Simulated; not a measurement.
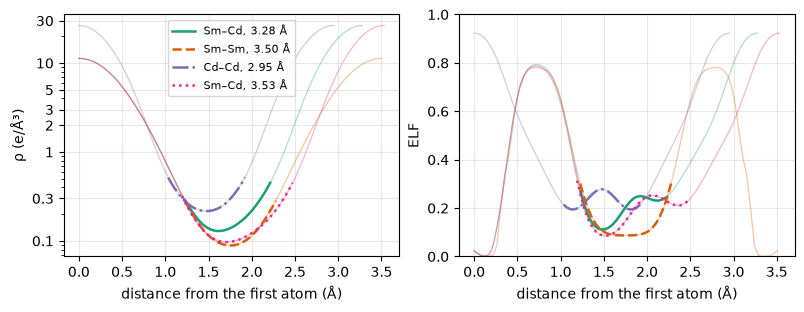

Figure. SmCd2. Valence electron density and electron localisation function along straight lines between neighbouring atoms. Thin, pale parts lie inside the atomic spheres.

Space group P-3m1; the SCF solution may not be the lowest one; no Hubbard U on the f states and no spin–orbit coupling; the program warned that an open shell was started evenly filled; spin-polarised.

The calculation used an electronic-structure code, the program Kohn-Sham DFT of a periodic cell, PBE, built-in PAW.

The density is the valence pseudo-density of a PAW calculation; it isn't the true density close to the nuclei.

What can be read from the curves?

Sm–Cd (3.28 Å): ρ is about 0.13 e/Å³ halfway; the ELF is about 0.15 at the midpoint; no localised pair shows between them.
Sm–Sm (3.50 Å): ρ at the midpoint is about 0.09 e/Å³; the ELF is about 0.10 at the midpoint (no shared electron pair shows on this line).
Cd–Cd (2.95 Å): the density is about 0.22 e/Å³ at the midpoint; the ELF is about 0.30 at the midpoint (no localised pair shows between them).
Sm–Cd (3.53 Å): the density is about 0.1 e/Å³ at the midpoint; the ELF is about 0.15 at the midpoint; no shared electron pair shows on this line.

Timing: the PBE single point behind this (3 atoms in its input) took 25 s (wall time) on 2 threads of Arm Neoverse V1, with a peak memory of 0.51 GiB. The command was `dft run input.yaml --threads 2 --pin off --max-ram 5120MiB --backend cpu --events-out ev --progress --plain --runs-dir out`. The host was shared, and the program was a development build.
